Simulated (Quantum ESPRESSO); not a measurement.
# Core-hole calculation of the S K edge in BeS (F-43m), part 3 of 3

What does one-electron theory with a core hole give for the S K edge of BeS (F-43m)?

Quantum ESPRESSO 7.5; X-ray absorption near-edge structure, plane-wave PAW PBEsol, one-electron final states by a Lanczos continued fraction.

So far. Step 8 (Spectrum with FCH, S atom 1): Main maxima below 24 eV (height): 3.8 eV (1.80), 7.4 eV (1.28), 8.7 eV (1.07), 9.8 eV (1.07), 13.6 eV (1.24) and 16.8 eV (0.79).  Step 8 (Spectrum with FCH, S atom 1): The hole costs E(hole) − E(ground) = 2472.45 eV, and the lowest empty level of the hole cell lies at 8.26 eV, which puts the zero at 2480.71 eV. One term is added: -16.94 eV, since the hole is spin-paired here and a spin-polarised one costs that much less in the free atom (computed apart).

The database entry behind the starting cell differs from later determinations by our own check (0.1 to 0.3 % short, probably kX units), so it need not match the best structure at ambient conditions.

**9. Another broadening**

The final state's lifetime shortens with energy, so measured features broaden above the edge; the saved Lanczos coefficients are redrawn with a width that grows.

xspectra_plot.in reads:

```
&input_xspectra
   calculation='xanes_dipole', edge='K'
   prefix='x', outdir='tmp', xiabs=1, xe0=6.8046
   xonly_plot=.true., x_save_file='xanes.sav'
   xniter=3000, xcheck_conv=20, xerror=0.005
   xcoordcrys=.false., xepsilon(1)=1, xepsilon(2)=0, xepsilon(3)=0
/
&plot
   xnepoint=413, xemin=-10, xemax=45, terminator=.true., cut_occ_states=.true.
   gamma_mode='variable', gamma_energy(1)=4, gamma_energy(2)=25, gamma_value(1)=0.3, gamma_value(2)=2.5
/
&pseudos
   filecore='../S.wfc'
/
&cut_occ
   cut_desmooth=0.1, cut_stepl=0.05, cut_stepu=0.05, cut_ierror=1e-5
/
5 4 5 0 0 0
```

Command:

```console
$ OMP_NUM_THREADS=1 xspectra.x -in xspectra_plot.in > xspectra_plot.out
```

Output:

```text
     [... banner and references ...]
Reading input_file
     -------------------------------------------------------------------------

     calculation: xanes_dipole

     xonly_plot: TRUE
        => only the spectrum plot

     main plot parameters:
        cut_occ_states: TRUE
        gamma_mode:  variable
        -> first, constant up to point ( 4.00, 0.30) [eV]
        -> then, linear up to point (25.00, 2.50) [eV]
        -> finally, constant up to xemax
        xemin [eV]: -10.00
        xemax [eV]:  45.00
        xnepoint:  413
[...]
xemin [eV]: -10.00
        xemax [eV]:  45.00
        xnepoint:  413
        energy-dependent broadening parameter:
         -> first, constant up to point ( 4.00, 0.30) [eV]
         -> then, linear up to point (25.00, 2.50) [eV]
         -> finally, constant up to xemax
        Core level energy [eV]:  -2472.
         (from electron binding energy of neutral atoms in X-ray data booklet)

     Cross-section successfully written in xanes.dat

     -------------------------------------------------------------------------
                                END JOB XSpectra
     -------------------------------------------------------------------------
[key lines of the parts left out:]
Fermi level [eV]:   5.3506
```

It took 4.4 s on 1 MPI rank of Intel Xeon 6975P-C (Granite Rapids), shared host; peak memory 0.04 GiB.

With a Lorentzian half width 0.3 eV up to 4 eV, rising linearly to 2.5 eV at 25 eV (counted from xe0, 1.5 eV below the zero used here), the maxima are 3.6 eV (1.82) and 13.6 eV (0.99).

**10. Spectrum with FCH, other settings, S atom 1**

Another set-up is tried: limit of Lanczos steps from 3000 to low.

xspectra.in reads:

```
&input_xspectra
   calculation='xanes_dipole', edge='K'
   prefix='x', outdir='tmp', xiabs=1, xe0=6.8046
   xonly_plot=.false., x_save_file='xanes.sav'
   xniter=20, xcheck_conv=20, xerror=0.005
   xcoordcrys=.false., xepsilon(1)=1, xepsilon(2)=0, xepsilon(3)=0
/
&plot
   xnepoint=413, xemin=-10, xemax=45, terminator=.true., cut_occ_states=.true.
   xgamma=0.4
/
&pseudos
   filecore='../S.wfc'
/
&cut_occ
   cut_desmooth=0.1, cut_stepl=0.05, cut_stepu=0.05, cut_ierror=1e-5
/
5 4 5 0 0 0
```

Command:

```console
$ OMP_NUM_THREADS=1 mpirun --oversubscribe --bind-to none -np 4 xspectra.x -nk 4 -in xspectra.in > xspectra.out
```

Output:

```text
     [... banner and references ...]
Reading input_file

     calculation: xanes_dipole

     xepsilon  [cartesian coordinates]:   1.000000   0.000000   0.000000

     xonly_plot: FALSE
        => complete calculation: Lanczos + spectrum plot

     filecore (core-wavefunction file): ../S.wfc

     main plot parameters:
        cut_occ_states: TRUE
        gamma_mode:  constant
        -> using xgamma [eV]:  0.40
        xemin [eV]: -10.00
        xemax [eV]:  45.00
        xnepoint:  413
        xe0 [eV]:   6.804600 (energy zero read in input file)

[...]
Results of STEP 1 successfully written in x_save_file
     x_save_file name:
     ->  xanes.sav
     x_save_file version:  2

     ... End STEP 1 ...

     ... Begin STEP 2 ...

     The spectrum is calculated using the following parameters:
        xe0 [eV]:    6.8046
        the occupied states are elimintate from the spectrum
        xemin [eV]: -10.00
        xemax [eV]:  45.00
        xnepoint:  413
        constant broadening parameter [eV]:    0.400
        Core level energy [eV]:  -2472.
         (from electron binding energy of neutral atoms in X-ray data booklet)

     Cross-section successfully written in xanes.dat

     ... End STEP 2 ...

                                END JOB XSpectra
```

The job ended after 9.9 s (4 MPI ranks; peak memory 0.1 GiB).

No converged result was reached; the numbers in the log don't describe the system.

The fault put into the input: too few Lanczos steps.

The first core-hole run, which has the sound setting, is the one that is kept.

**11. Supercell with XCH, S atom 1**

The holes are 5.9 Å apart. The excited electron is kept in the cell, where it fills the lowest empty states and screens the hole.

Changed against the first core-hole run: core hole to XCH.

scf.in reads:

```
&control
   calculation='scf', prefix='x', pseudo_dir='../pp', outdir='tmp', tprnfor=.true.
/
&system
   ibrav=0, nat=12, ntyp=3, nbnd=30
   ecutwfc=44, ecutrho=250
   occupations='smearing', smearing='gaussian', degauss=0.003
/
&electrons
   conv_thr=1.2e-07, electron_maxstep=120
   mixing_beta=0.5
/
ATOMIC_SPECIES
S0 1.0 S.pbesol-nl-kjpaw-1sch.UPF
S 1.0 S.pbesol-nl-kjpaw.UPF
Be 1.0 Be.pbesol-n-kjpaw.UPF
CELL_PARAMETERS angstrom
  2.42500000 4.85000000 2.42500000
  2.42500000 -4.85000000 2.42500000
  2.42500000 -2.42500000 -4.85000000
ATOMIC_POSITIONS crystal
S0   0.12500000 0.37500000 0.00000000
S    0.79166667 0.37500000 0.33333333
S    0.62500000 0.87500000 0.00000000
S    0.45833333 0.37500000 0.66666667
S    0.29166667 0.87500000 0.33333333
S    0.95833333 0.87500000 0.66666667
Be   0.00000000 0.00000000 0.00000000
Be   0.66666667 0.00000000 0.33333333
Be   0.50000000 0.50000000 0.00000000
Be   0.33333333 0.00000000 0.66666667
Be   0.16666667 0.50000000 0.33333333
Be   0.83333333 0.50000000 0.66666667
K_POINTS automatic
4 3 4 0 0 0
```

Command:

```console
$ OMP_NUM_THREADS=1 mpirun --oversubscribe --bind-to none -np 4 pw.x -nk 4 -in scf.in > scf.out
```

Output:

```text
     [... banner and references ...]
[banner, memory and clock lines left out]
using ibrav=0 with symmetry is DISCOURAGED, use correct ibrav instead

     G-vector sticks info

     bravais-lattice index     =            0
     lattice parameter (alat)  =      11.2250  a.u.
     unit-cell volume          =    1154.8168 (a.u.)^3
     number of atoms/cell      =           12
     number of atomic types    =            3
     number of electrons       =        49.00
     number of Kohn-Sham states=           30
     kinetic-energy cutoff     =      44.0000  Ry
     charge density cutoff     =     250.0000  Ry
     scf convergence threshold =      1.2E-07
     mixing beta               =       0.5000
     number of iterations used =            8  plain     mixing
     Exchange-correlation= SLA  PW   PSX  PSC
                           (   1   4  10   8   0   0   0)

     celldm(1)=  11.224997  celldm(2)=   0.000000  celldm(3)=   0.000000
     celldm(4)=   0.000000  celldm(5)=   0.000000  celldm(6)=   0.000000

     crystal axes: (cart. coord. in units of alat)
               a(1) = (   0.408248   0.816497   0.408248 )
               a(2) = (   0.408248  -0.816497   0.408248 )
               a(3) = (   0.408248  -0.408248  -0.816497 )

     reciprocal axes: (cart. coord. in units 2 pi/alat)
               b(1) = (  1.020621  0.612372  0.204124 )
               b(2) = (  0.612372 -0.612372  0.612372 )
               b(3) = (  0.816497 -0.000000 -0.816497 )

     ../pp/S.pbesol-nl-kjpaw-1sch.UPF
     Pseudo is Projector augmented-wave + core cor, Zval =  7.0
     Shape of augmentation charge: PSQ
[...]
total energy              =    -430.23816498 Ry
     estimated scf accuracy    <       0.00000028 Ry

     iteration # 10     ecut=    44.00 Ry     beta= 0.50
     Davidson diagonalization with overlap
     ethr =  5.68E-10,  avg # of iterations =  3.1

     End of self-consistent calculation

          k = 0.0000 0.0000 0.0000 (  5695 PWs)   bands (ev):

   -11.0265  -7.8191  -6.5614  -6.2732  -6.1297  -6.1106  -1.4462  -1.1846
    -1.0307   0.4658   0.5187   0.7945   1.2593   1.5975   1.9194   1.9924
     2.8332   2.9850   3.5679   3.7879   3.9115   5.0875   5.1973   5.2146
     9.5655  10.0901  10.0931  10.6840  10.7043  10.7743

     [... bands of 16 further k-points ...]

     the Fermi energy is     9.0465 ev

!    total energy              =    -430.23816504 Ry
     total all-electron energy =     -4777.568100 Ry
     estimated scf accuracy    <          9.7E-09 Ry
     smearing contrib. (-TS)   =      -0.00041897 Ry
     internal energy E=F+TS    =    -430.23774607 Ry

     The total energy is F=E-TS. E is the sum of the following terms:
     one-electron contribution =      16.95685896 Ry
     hartree contribution      =      17.47582369 Ry
     xc contribution           =     -41.21372171 Ry
     ewald contribution        =    -139.28611819 Ry
     one-center paw contrib.   =    -284.17058883 Ry

     convergence has been achieved in  10 iterations

     Forces acting on atoms (cartesian axes, Ry/au):

     atom    1 type  1   force =    -0.00104157    0.00004617   -0.00104157
     atom    2 type  2   force =    -0.00115440    0.00155156   -0.00157603
     atom    3 type  2   force =    -0.00020801   -0.00162568   -0.00020801
[...]
atom   11 type  3   force =     0.02563968   -0.02716921   -0.02109722
     atom   12 type  3   force =    -0.02109722   -0.02716921    0.02563968

     Total force =     0.092073     Total SCF correction =     0.000059

     XML data file, charge density, pseudopotentials, collected wavefunctions
```

Elapsed: 18 s, on 4 MPI ranks; peak memory 0.13 GiB; 71 s of CPU time.

Energy with the hole: -65002.125 eV, cores included.

**12. Spectrum with XCH, S atom 1**

Changed against the first core-hole run: core hole to XCH.

Edit xspectra.in of step 10 so:

```diff
@@ -2,5 +2,5 @@
    calculation='xanes_dipole', edge='K'
-   prefix='x', outdir='tmp', xiabs=1, xe0=6.8046
+   prefix='x', outdir='tmp', xiabs=1, xe0=8.2691
    xonly_plot=.false., x_save_file='xanes.sav'
-   xniter=20, xcheck_conv=20, xerror=0.005
+   xniter=3000, xcheck_conv=20, xerror=0.005
    xcoordcrys=.false., xepsilon(1)=1, xepsilon(2)=0, xepsilon(3)=0
```

Command:

```console
$ OMP_NUM_THREADS=1 mpirun --oversubscribe --bind-to none -np 4 xspectra.x -nk 4 -in xspectra.in > xspectra.out
```

Output:

```text
     [... banner and references ...]
Reading input_file

     calculation: xanes_dipole

     xepsilon  [cartesian coordinates]:   1.000000   0.000000   0.000000

     xonly_plot: FALSE
        => complete calculation: Lanczos + spectrum plot

     filecore (core-wavefunction file): ../S.wfc

     main plot parameters:
        cut_occ_states: TRUE
        gamma_mode:  constant
        -> using xgamma [eV]:  0.40
        xemin [eV]: -10.00
        xemax [eV]:  45.00
        xnepoint:  413
        xe0 [eV]:   8.269100 (energy zero read in input file)

[...]
Results of STEP 1 successfully written in x_save_file
     x_save_file name:
     ->  xanes.sav
     x_save_file version:  2

     ... End STEP 1 ...

     ... Begin STEP 2 ...

     The spectrum is calculated using the following parameters:
        xe0 [eV]:    8.2691
        the occupied states are elimintate from the spectrum
        xemin [eV]: -10.00
        xemax [eV]:  45.00
        xnepoint:  413
        constant broadening parameter [eV]:    0.400
        Core level energy [eV]:  -2472.
         (from electron binding energy of neutral atoms in X-ray data booklet)

     Cross-section successfully written in xanes.dat

     ... End STEP 2 ...

                                END JOB XSpectra
```

Wall time 64 s (4 MPI ranks); peak memory 0.1 GiB; 4.2 min of CPU time.

```tsv
E (eV)	first run	this run
-2.0	0.04	0.05
-1.0	0.06	0.07
0.0	0.11	0.14
1.0	0.29	0.37
2.0	0.82	1.00
3.0	1.56	1.63
4.0	1.79	1.76
5.0	1.51	1.51
6.0	1.41	1.33
7.0	1.23	1.28
8.0	1.06	1.01
9.0	1.03	1.00
10.0	1.04	0.98
11.0	0.93	0.93
12.0	0.87	0.81
13.0	0.97	1.11
14.0	1.20	1.17
15.0	0.91	0.85
16.0	0.73	0.70
17.0	0.79	0.75
18.0	0.76	0.76
19.0	0.59	0.55
20.0	0.60	0.65
21.0	0.53	0.48
22.0	0.54	0.56
23.0	0.71	0.65
24.0	0.58	0.54
25.0	0.66	0.70
26.0	0.81	0.77
27.0	0.66	0.60
28.0	0.56	0.53
29.0	0.54	0.59
30.0	0.78	0.86
31.0	0.94	0.89
32.0	0.91	0.85
```

The scaled spectrum changes by 7 % r.m.s. The highest intensity below 16 eV goes from 3.8 eV (1.80) to 3.5 eV (1.78).

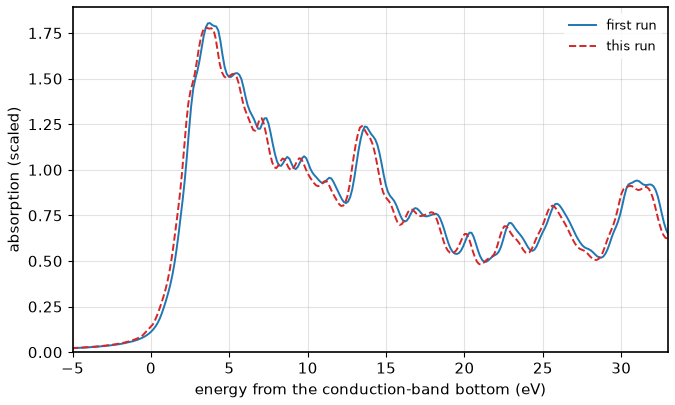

The effect of the change (core hole to XCH).

The photon energy of the zero moves by +0.64 eV.

**13. With and without the hole**

Both curves are counted from their own zero, so only the shift of weight within the empty states shows.

```tsv
E (eV)	no hole	FCH
-2.0	0.03	0.04
-1.0	0.05	0.06
0.0	0.07	0.11
1.0	0.17	0.29
2.0	0.40	0.82
3.0	0.79	1.56
4.0	1.19	1.79
5.0	1.13	1.51
6.0	1.83	1.41
7.0	1.01	1.23
8.0	1.57	1.06
9.0	1.07	1.03
10.0	1.09	1.04
11.0	1.06	0.93
12.0	0.92	0.87
13.0	1.15	0.97
14.0	1.04	1.20
15.0	1.19	0.91
16.0	0.99	0.73
17.0	0.93	0.79
18.0	0.83	0.76
19.0	0.76	0.59
20.0	0.84	0.60
21.0	0.64	0.53
22.0	0.48	0.54
23.0	0.70	0.71
24.0	0.57	0.58
25.0	0.53	0.66
26.0	0.71	0.81
27.0	0.70	0.66
28.0	0.58	0.56
29.0	0.46	0.54
30.0	0.63	0.78
31.0	0.83	0.94
32.0	0.89	0.91
```

With each curve scaled to its own mean, the area from −2 to 6 eV with the hole is 7.0 against 4.8, and the centre of weight from −1 to 20 eV moves by -1.2 eV: the hole pulls the absorber's empty states down.

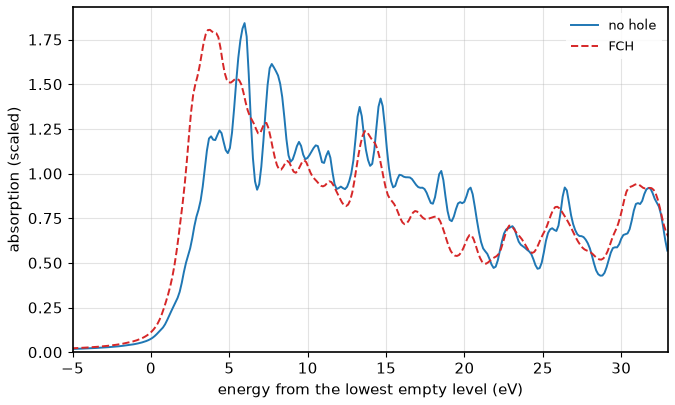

The S K edge with and without the core hole, each from its own zero; the highest intensity below 16 eV lies at 3.8 eV with the hole.

**14. What came out**

- absorber and edge: S K, atom 1 of the ground-state input (counted from 1)
- surroundings: 4 Be at 2.10 Å (tetrahedral, site symmetry -43m)
- highest intensity below 16 eV: 3.8 eV above the zero, height 1.80
- photon energy of the zero, with the added terms: 2463.8 eV (raw 2480.7 eV; PBEsol puts this hole about 4 eV below PBE, itself good to a few eV)

What this shows: The S K edge of atom 1, with 4 Be at 2.10 Å (tetrahedral, site symmetry -43m), has its highest intensity of the first 16 eV at 3.8 eV above the zero, near 2468 eV in photon energy (PBEsol puts this hole about 4 eV below PBE, itself good to a few eV), 1.8 times the mean level of the first 20 eV (Lorentzian half width 0.4 eV). With each curve scaled to its own mean, the area from −2 to 6 eV with the hole is 7.0 against 4.8, and the centre of weight from −1 to 20 eV moves by -1.2 eV: the hole pulls the absorber's empty states down. Changing the core hole to XCH alters the shape by 7 % r.m.s., so the result is insensitive to this choice. The holes are only 5.9 Å apart, so the shape is probably not converged with cell size; no larger cell was run here. The structure is a published determination, not relaxed.

[Banner, clock and machine lines of the logs are left out without a mark of their own.]

[Logs are printed without paths, hosts, clocks, repeated set-up lines and the standing remarks that a program may print on its own settings, such as how far it seeks lower states.]

[Hosts, paths, dates, database ids (printed as entryN), source tags and the programs' standing remarks are cut or masked in the printed files.]

[Lists of maxima count a maximum above −3 eV only where it reaches 4 % of the highest in the window and stands out from its surroundings by 2 % of it (1.5 % where it reaches 55 %); shoulders and weaker maxima are passed over, and of the rest the first, up to two pre-edge ones and the few strongest are named.]
